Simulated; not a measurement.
# Phonon dispersion of KBr

KBr (space group Fm3̄m, No. 225), with a = 6.706 Å. The phonons were computed with PBE by density-functional perturbation theory on 4 × 4 × 4 wavevectors, at the computed lattice constants. The density of states is smoothed a little.

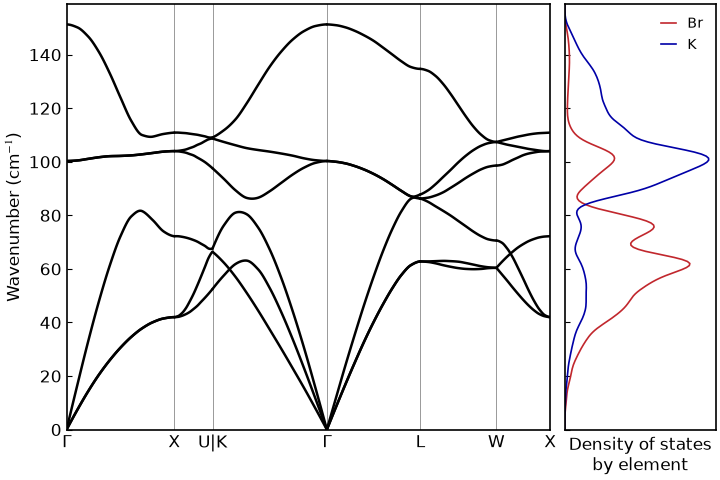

On the lines shown the spectrum ends at 151 cm⁻¹, at Γ. In the lowest 30 % of the frequency range Br has 72 % of the density of states, in the highest quarter K has 88 %. The slopes of the acoustic branches next to Γ give speeds of sound towards X of 1.5 km/s for the two transverse waves and 3.4 km/s for the longitudinal one. Along Γ–X, for example, the two lowest branches coincide: they are the transverse acoustic pair, which reaches 42.0 cm⁻¹ at X. At 300 K the thermal energy kT corresponds to 209 cm⁻¹; the harmonic heat capacity then reaches 99 % of the classical 3R per mole of atoms. The zero-point energy comes to 15.3 meV per atom. The LO–TO splitting is included. It puts the highest mode at Γ, approached from X, at 151 cm⁻¹; without it all modes there would lie at 100 cm⁻¹ or below.

Measured cost: 2.6 min on 2 threads of Arm Neoverse V2, shared host (DFPT phonons, PBE, KBr, 2 atoms, k-mesh 8×8×8, cutoff 420 eV, q-mesh 4×4×4).
